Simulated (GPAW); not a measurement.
The Zr L₃ edge of atom 1 in ZrSi (Cmcm), with 5 Si at 2.74 Å and 2 Si at 2.91 Å (7-fold, site symmetry m2m), was computed in 2 ways: excited-electron core hole (neutral cell) and no core hole. Program and functional: GPAW, LDA, Gaussian full width 1.57 eV up to 4 eV, rising linearly to 3.5 eV at 25 eV; cells of 4 and 16 atoms (the run without a hole in the smaller).

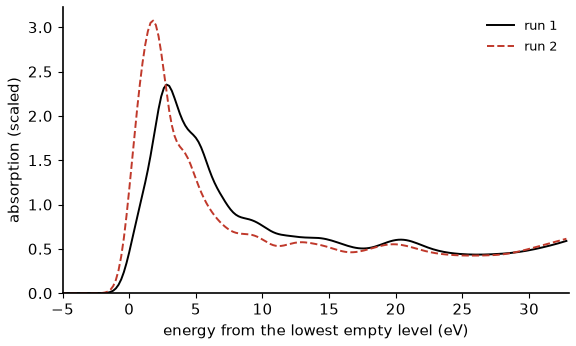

Each run is counted from its own lowest empty level or Fermi level and scaled to a mean of 1 over its first 20 eV.

Q: Which run is which?

Run 1: no core hole (area from −2 to 6 eV 10.3, main maxima 2.8 eV (2.35) and 20.4 eV (0.60)). Run 2: excited-electron core hole (neutral cell) (area from −2 to 6 eV 12.4, main maxima 1.8 eV (3.08) and 19.8 eV (0.55)). With each curve scaled to its own mean, the area from −2 to 6 eV with the hole is 12.4 against 10.3, and the centre of weight from −1 to 20 eV moves by -1.1 eV: the hole pulls the absorber's empty states down.

What the underlying runs cost (GPAW, LDA, ZrSi, cutoff 430 eV), all on 4 MPI ranks of Intel Xeon 6975P-C (Granite Rapids), shared host:

| run | atoms | k-mesh | spectrum's k-mesh | empty bands | core hole | wall time |
| --- | --- | --- | --- | --- | --- | --- |
| SCF | 4 | 7×7×7 | – | – | – | 17 s |
| core-level spectrum | 4 | 10×10×9 | 5×5×5 | 55 | – | 44 s |
| core-level spectrum | 16 | 3×3×3 | 3×3×3 | 209 | XCH | 1.9 min |

[Hosts, paths, dates, database ids (printed as entryN), source tags and the programs' standing remarks are cut or masked in the printed files.]

[Lists of maxima count a maximum above −3 eV only where it reaches 4 % of the highest in the window and stands out from its surroundings by 2 % of it (1.5 % where it reaches 55 %); shoulders and weaker maxima are passed over, and of the rest the first, up to two pre-edge ones and the few strongest are named.]
